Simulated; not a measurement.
# Computed EPR of a Se vacancy holding one electron in CaSe

Density-functional theory (PBE) gave the hyperfine couplings of this centre in CaSe (spin 1/2; the cell carries a charge of +1), and a spin Hamiltonian with them the powder spectrum at 9.7 GHz, with a chosen line width of 1 mT. Nothing here is fitted to an experiment.

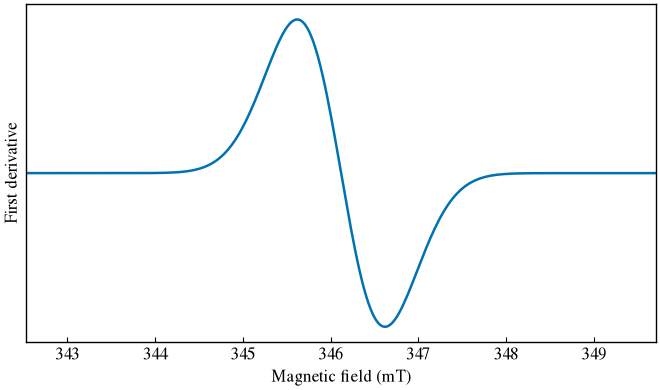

| nucleus | number | distance (Å) | abundance (%) | A_iso (MHz) | principal values (MHz) |
| --- | --- | --- | --- | --- | --- |
| ⁴³Ca | 6 | 3.02 | 0.14 | −13.2 | −16.0, −11.8, −11.8 |

No abundant isotope in the table couples strongly, so these nuclei cause no more than weak satellites. Without any nuclei the signal would lie at 346.1 mT (g = 2.0023). The g value is the free electron's, not a computed one. The cell has 15 atoms, which puts neighbouring centres 8.4 Å apart. That is far more crowded than in a dilute crystal. Atoms that lie as near to a neighbouring centre as to this one are left out, among them all Se atoms, whose nuclei therefore don't show.

Wall times in the study that this comes from, which may hold more runs than are used here (Ca8Se7, 15 atoms, charge +1, k-mesh 2×2×2), on shared hosts:

| program | run | level | cutoff | hardware | wall time |
| --- | --- | --- | --- | --- | --- |
| unnamed code | relaxation of atoms | PBE, spin-polarised | 420 eV | 4 threads of Arm Neoverse V2 | 15 s |
| unnamed code | SCF | PBE, spin-polarised | 420 eV | 4 threads of Arm Neoverse V2 | 7.8 s |
